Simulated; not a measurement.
# CaS: from ε₂ to the dielectric constant ε∞

Oldhamite (CaS), space group Fm3̄m (No. 225); a = 5.686 Å. The response was computed with r²SCAN, for independent particles, on a mesh of 9 × 9 × 9 k-points, with Gaussian lines of 0.17 eV full width.

All transitions between bands add to the electrons' share of the dielectric constant, ε∞, each weighted by the inverse of its energy.

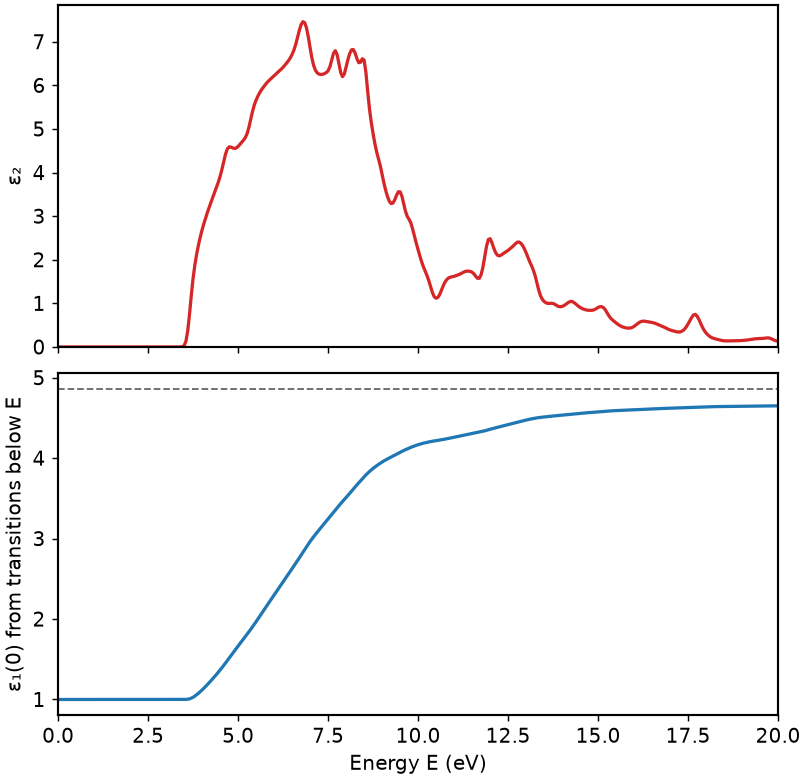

The lower curve adds up the transitions by ε₁(0) = 1 + (2/π) ∫ ε₂(E)/E dE, from zero to the energy on the axis. The dashed line marks where the run's own curve of ε₁ starts, 4.86. Half of what exceeds 1 is reached at 6.9 eV; transitions above 10 eV add 0.69. The integral ends at 4.65, so a small part comes from transitions beyond the plot. Weighted with E instead of 1/E, the same integral counts electrons: up to 20 eV it comes to 7.5 electrons for each CaS.

Local fields, left out here, as a rule lower ε∞. The attraction between electron and hole is left out; it would move strength to lower energies. r²SCAN as a rule gives too small a gap, and with it too large a dielectric constant.

The run (SCF and optical response, r2SCAN, CaS, 2 atoms, k-mesh 7×7×7, cutoff 500 eV, dense mesh 9×9×9) took 17 s on 2 threads of Arm Neoverse V2, shared host.
